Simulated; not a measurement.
# Travelling and decaying states in H₂

H₂ (space group I4/mmm, No. 139); a = 4.318 Å and c = 3.707 Å. The states were computed for this cell by PBE. Shown are waves along the normal of the (001) plane, without any component across it: on the right those that travel, on the left how fast the others decay. Energies count from the highest filled level.

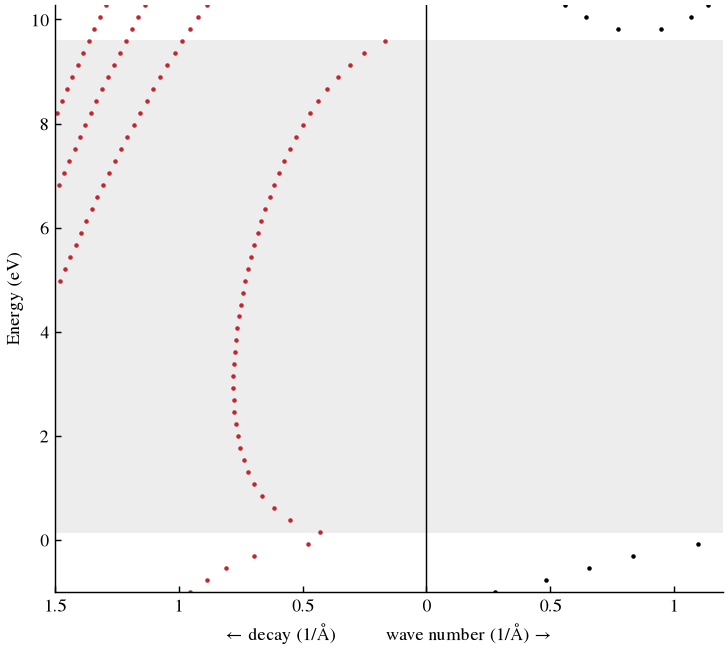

In the shaded range no wave travels along this direction; there every state dies off. The slowest one falls off by a factor e over 1.3 Å where it decays the fastest, 2.8 eV above the lower edge of that range. The chance to tunnel goes with the square of the amplitude: a layer 1.5 nm thick passes of the order of exp(−2 × 0.78 × 15) = 7 × 10⁻¹¹ of the waves at that energy. PBE makes the gap too small as a rule, and with it the decay. Whether H₂ takes this structure at room conditions isn't tested here.

Run time: 13 s on 2 threads of Intel Xeon 6975P-C (Granite Rapids), shared host (SCF and transmission, PBE, H, 2 atoms, k-mesh 12×12×12, cutoff 420 eV).
